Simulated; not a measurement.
# Electron bands of CaF₂

Fluorite (CaF₂) (space group Fm3̄m, No. 225), a = 5.462 Å. The bands below were computed with LDA (a plane-wave cutoff of 420 eV and 8 × 8 × 8 k-points). Dots are the computed points. Zero is the top of the valence band.

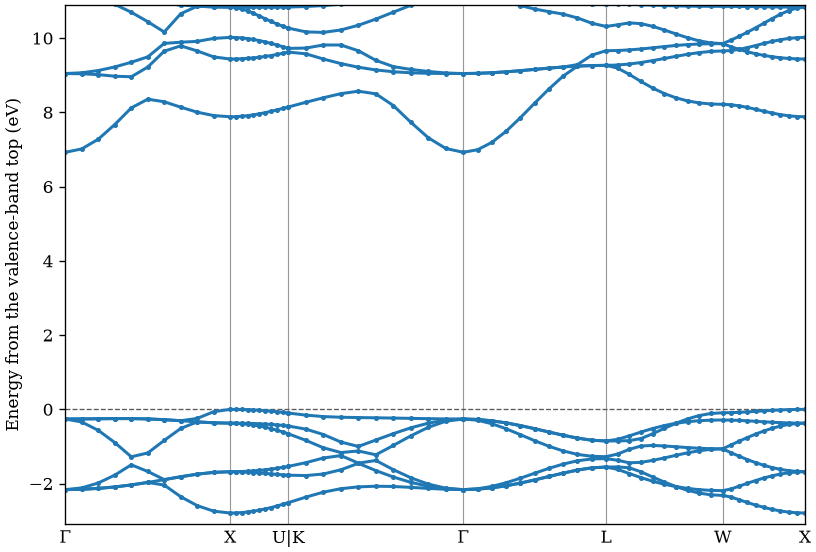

## Questions

1. Where on the path does the valence band peak?
2. Where does the lowest empty state lie?
3. Is the gap on this path direct, and how large is it?

## Answers

1. At X.
2. At Γ.
3. Indirect, 6.93 eV; the smallest vertical gap is 7.18 eV.

LDA as a rule gives too small a gap, so the measured one is probably larger.

Cost of the run (SCF and bands, LDA, CaF2, 3 atoms, k-mesh 8×8×8, cutoff 420 eV): 0.8 s of wall time on 12 threads of Arm Neoverse V2, shared host.
